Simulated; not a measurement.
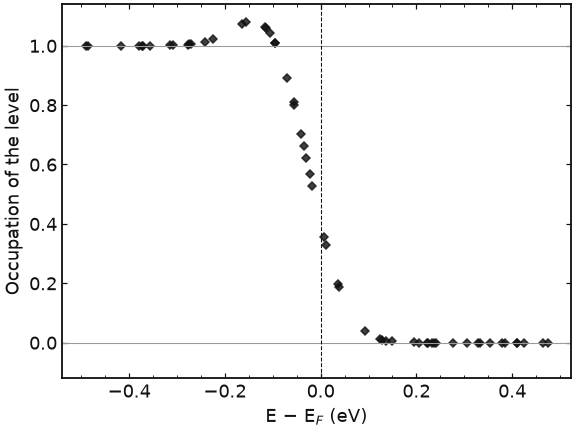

Occupations of the one-electron levels of the k mesh against their energy, from a run on SrMg, space group R-3m (No. 166), 2 atoms in the cell, with the program.

Which smearing scheme was used (Fermi-Dirac, Gaussian, Methfessel-Paxton or cold), and about what width?

Answer. cold (Marzari-Vanderbilt) smearing with a width of 0.1 eV. The occupations overshoot 1 below the Fermi level (up to 1.08) but never turn negative, and they are not symmetric about it.

Timing: the run behind this (2 atoms in its input) needed 27 s of wall time on one thread of Arm Neoverse V1. The host was shared with other jobs. The program was a development build.
